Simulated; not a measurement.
# Optical absorption of GaP by PBE, r²SCAN and LDA

GaP, cubic, space group F4̄3m (No. 216); a = 5.451 Å. The same cell was run with PBE, r²SCAN and LDA on 10 × 10 × 10 k-points with the bands interpolated in between, from independent transitions between the bands. The plot shows ε₂.

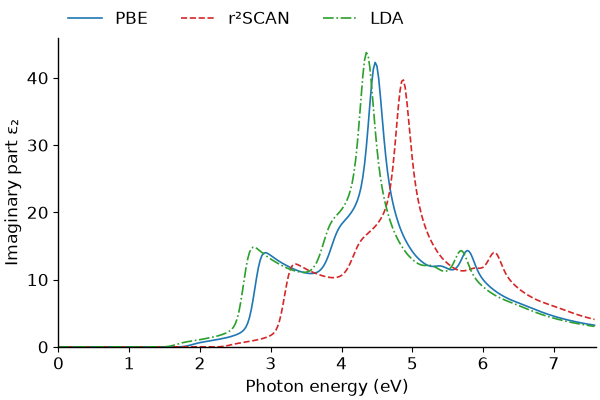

```
functional  smallest vertical gap (eV)     ε∞  one peak of ε₂ (eV)
       PBE                        1.83  10.89                  4.5
    r²SCAN                        2.37   9.53                  4.9
       LDA                        1.61  11.62                  4.4
```

r²SCAN opens the widest vertical gap, 2.37 eV, 0.76 eV more than LDA, and has the lowest ε∞. Moved up by 0.50 eV, the curve of LDA stays within 15 % of the tallest peak from that of r²SCAN. The attraction between electron and hole is left out; it would move strength to lower energies. Local fields are left out. With PBE the smallest gap of all, 1.59 eV, is indirect; the weak absorption that sets in there needs phonons and is missing here. All of these functionals as a rule give too small a gap.

Values given without a source come from calculations.

Wall times of the underlying runs (SCF, optical response and bands, GaP, 2 atoms, k-mesh 7×7×7, dense mesh 10×10×10), all on 4 threads of Intel Xeon at 2.50GHz (Skylake/Cascade Lake), shared host:

| level | cutoff | wall time |
| --- | --- | --- |
| LDA | 420 eV | 19 s |
| r2SCAN | 500 eV | 34 s |
| PBE | 420 eV | 18 s |
